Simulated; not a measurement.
# Neighbours in SnS, shell by shell

SnS, cubic, space group F4̄3m (No. 216); a = 6.417 Å. The picture shows the structure after relaxing cell and atoms with PBEsol.

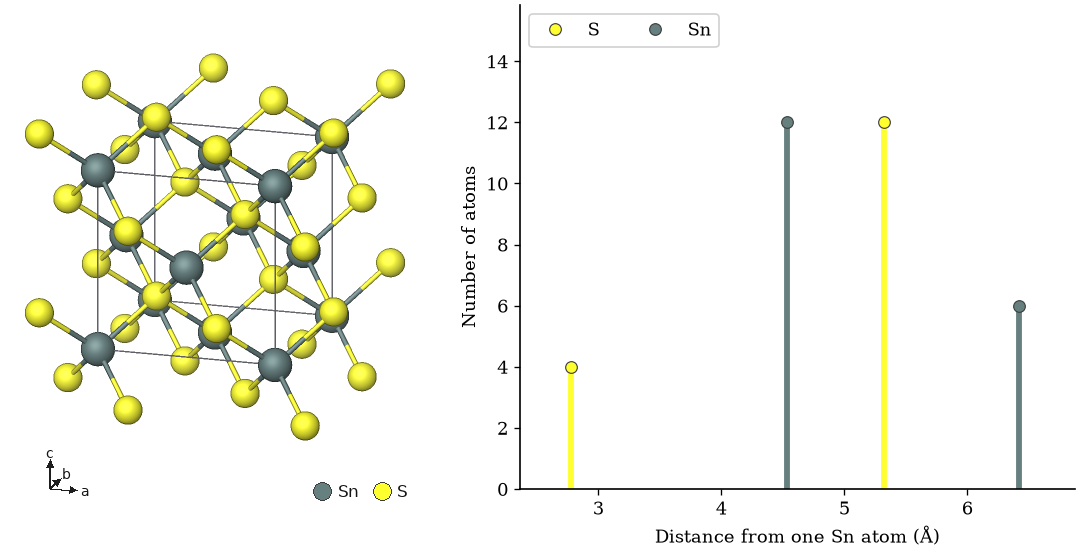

Counting outward from one Sn, the atoms come in shells: 4 S at 2.78 Å, 12 Sn at 4.54 Å, 12 S at 5.32 Å and 6 Sn at 6.42 Å. These are the distances at which a pair distribution function of the crystal peaks. The nearest other Sn atoms lie 4.54 Å away, 1.63 times as far as the first shell.

```
distance (Å)  element  atoms
       2.779        S      4
       4.537       Sn     12
       5.320        S     12
       6.417       Sn      6
```

The structure is taken as given: this run doesn't tell whether it is the form that the compound takes at room conditions.

The run (cell relaxation, PBEsol, SnS, 2 atoms, k-mesh 12×12×12, cutoff 420 eV) took 6.1 s on 4 threads of Arm Neoverse V1, shared host.
